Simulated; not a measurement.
# V_O(2) in ZnWO₄ by LDA and r²SCAN

An O vacancy (V_O(2)) in ZnWO₄ (P2/c), in a supercell of 48 atoms, run with LDA and with r²SCAN, both on PBEsol geometries. Chemical potentials are those of the pure elements in each functional. For O this is the O-rich limit, where the defect costs the most; other conditions shift all charge states alike. Each panel has its own valence edge at zero. The table lists the levels that lie inside the gap in both.

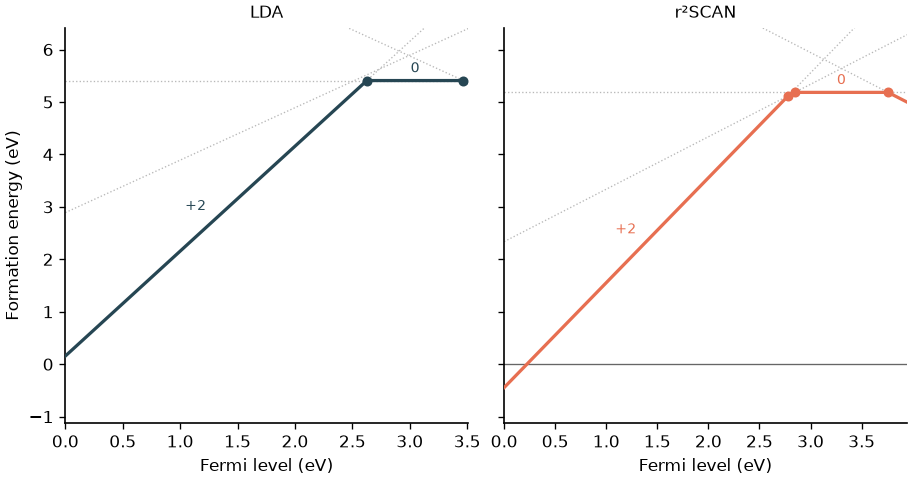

| level above the valence edge (eV) | LDA | r²SCAN |
| --- | --- | --- |
| ε(+2/+1) | 2.74 | 2.78 |
| ε(+2/0) | 2.63 | 2.81 |
| ε(+1/0) | 2.52 | 2.85 |
| ε(0/−1) | 3.47 | 3.76 |
| gap | 3.51 | 3.94 |

The gap opens from 3.51 eV in LDA to 3.94 eV in r²SCAN. Through the gap the lowest state goes +2 → 0 → −1 in LDA and +2 → +1 → 0 → −1 in r²SCAN. Of the levels inside both gaps, counted from each one's valence edge, ε(+1/0) moves the most, up by 0.33 eV. Under these conditions the neutral defect costs 5.41 eV in LDA and 5.18 eV in r²SCAN. Charge states from +2 to −1 were run. Levels within about 0.2 eV of a band edge can't be told from shallow ones in a cell of 48 atoms. Where a line runs below zero the crystal would take up the defect until the Fermi level has moved. Dotted lines continue the other charge states.

Values given without a source come from calculations.

Measured cost of this study's runs, whether or not they are used above, all on 4 threads of Arm Neoverse V2, shared host:

| run | level | formula | atoms | charge | k-mesh | cutoff | wall time |
| --- | --- | --- | --- | --- | --- | --- | --- |
| SCF | r2SCAN, spin-polarised | Zn8W8O31 | 47 | -1 | 1×1×1 | 500 eV | 29 s |
| SCF | r2SCAN | Zn8W8O31 | 47 | 0 | 1×1×1 | 500 eV | 9.1 s |
| SCF | r2SCAN, spin-polarised | Zn8W8O31 | 47 | +1 | 1×1×1 | 500 eV | 28 s |
| SCF | r2SCAN | Zn8W8O31 | 47 | +2 | 1×1×1 | 500 eV | 9.6 s |
| SCF | r2SCAN | ZnWO4 | 48 | 0 | 1×1×1 | 500 eV | 9.4 s |
| place-levels (post-processing) | r2SCAN | Zn8W8O31 | 47 | 0 | – | – | 0.32 s |
| SCF | LDA, spin-polarised | Zn8W8O31 | 47 | -1 | 1×1×1 | 420 eV | 12 s |
| SCF | LDA | Zn8W8O31 | 47 | 0 | 1×1×1 | 420 eV | 4.3 s |
| SCF | LDA, spin-polarised | Zn8W8O31 | 47 | +1 | 1×1×1 | 420 eV | 12 s |
| SCF | LDA | Zn8W8O31 | 47 | +2 | 1×1×1 | 420 eV | 4.7 s |
| SCF | LDA | ZnWO4 | 48 | 0 | 1×1×1 | 420 eV | 5.5 s |
| place-levels (post-processing) | LDA | Zn8W8O31 | 47 | 0 | – | – | 0.3 s |

Each time is that of one step. Some steps read the files of earlier runs, which need not all be listed here.
